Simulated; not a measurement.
**AgCl (Fm-3m): scan of one input key**

A script is to give a scan of one input key; the system is AgCl (Fm-3m).

The COD entry's cell or inner coordinates are ideal or old and differ from later refinements, so a difference from it is no clean test against experiment.

All numbers are computed with an electronic-structure code through its Python package. Level of theory: DFT PBE, plane waves, PAW.

### Step 1. The system

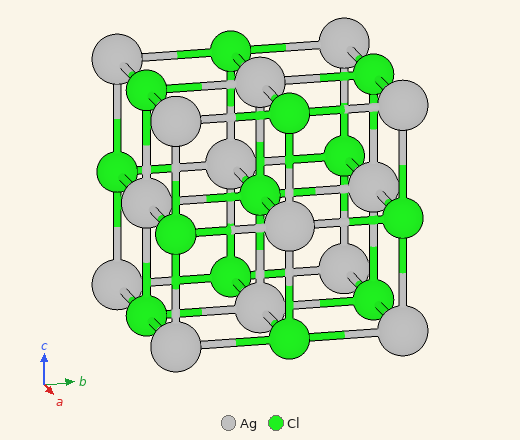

The structure that the script starts from, seen slightly off an axis (silver light grey, chlorine green). The cell is the conventional one. Atoms on cell faces are repeated.

No structure file is read: the coordinates are typed or built in the script.

### Step 2. Script

Contents of run_edit.py:

```python
"""Keys set on an Input object, for AgCl."""

from dataclasses import dataclass

import dft as az


@dataclass
class Options:
    xc: str = "pbe"
    cutoff_ev: int = 530
    smearing: str = "Fixed"


opts = Options()


def main() -> None:
    xtal = (
        az.Lattice.of((0.0, 2.735, 2.735), (2.735, 0.0, 2.735), (2.735, 2.735, 0.0))
        .atom("Ag", (0.0, 0.0, 0.0))
        .atom("Cl", (0.5, 0.5, 0.5))
    )

    calc = (
        xtal.calculation()
        .functional(opts.xc)
        .basis(opts.cutoff_ev, xc_grid=1)
        .kpoints(7, shift=0.5)
        .occupations(opts.smearing)
        .eigensolver("davidson")
        .band_table()
    )
    typed = calc.input()
    rows = []
    for value in [2, 6, 12]:
        edited = typed.set(az.key.scf.n_extra_bands, value)
        data = az.Session.from_dict(edited).plan().execute().report
        rows.append((value, data["free_energy_ev"], data["n_iterations"], len(data["eigenvalues_ev"][0]) if "eigenvalues_ev" in data else 0))
    for row in rows:
        print("; ".join(f"{name} = {round(v, 4) if isinstance(v, float) else v}" for name, v in zip(["extra bands", "F eV", "iterations", "bands listed"], row)))


if __name__ == "__main__":
    main()
```

### Step 3. Running it

On the command line:

```console
$ python run_edit.py
```

Log:

```text
DeckWarning: crystal.symmetry: narrowed to the stabiliser of the k-point mesh — unitary ops 48 → 12; excluded 36 operations that carry a point of the 7×7×7 mesh (shift [0.5, 0.5, 0.5]) off the mesh (the run samples exactly the mesh kpoints.mp_grid names, as under crystal.symmetry.detect: false, and its converged state has the mesh's symmetry, not the crystal's; ε∞, the Born charges and the force [...]
extra bands = 2; F eV = -8670.8642; iterations = 6; bands listed = 15
extra bands = 6; F eV = -8670.8642; iterations = 6; bands listed = 19
extra bands = 12; F eV = -8670.8642; iterations = 6; bands listed = 25
```

(Warnings from the package without file and line, shortened, repeats left out.)

Run time: 8.5 s. Hardware: 1 thread of Arm Neoverse V1, shared host; peak memory 0.37 GiB.

### Step 4. The engine's runs

The 3 runs, in the order started:

```csv
run,scf.n_extra_bands,energy from run 3 (meV/atom),gap on the mesh (eV),SCF cycles,CPU time (s)
1,2,0.00,1.18,6,2.2
2,6,0.00,1.18,6,2.5
3,12,0.00,1.18,6,3.2
```

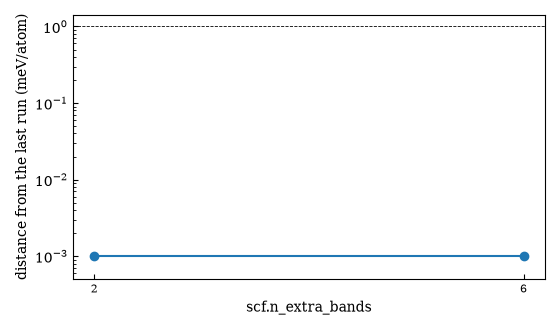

How far each run lies from the last one; the dashed line marks 1 meV/atom.

### Step 5. Results

```
                              quantity           value
                         runs compared               3
       last run but one, from the last  +0.00 meV/atom
within 5 meV/atom of the last run from               2
```

From scf.n_extra_bands 2 on, the energy stays within 1 meV/atom of the last run. What to keep in mind:
- Of the deposited cell: the entry's cell lengths or inner coordinates differ somewhat from later room-temperature determinations.
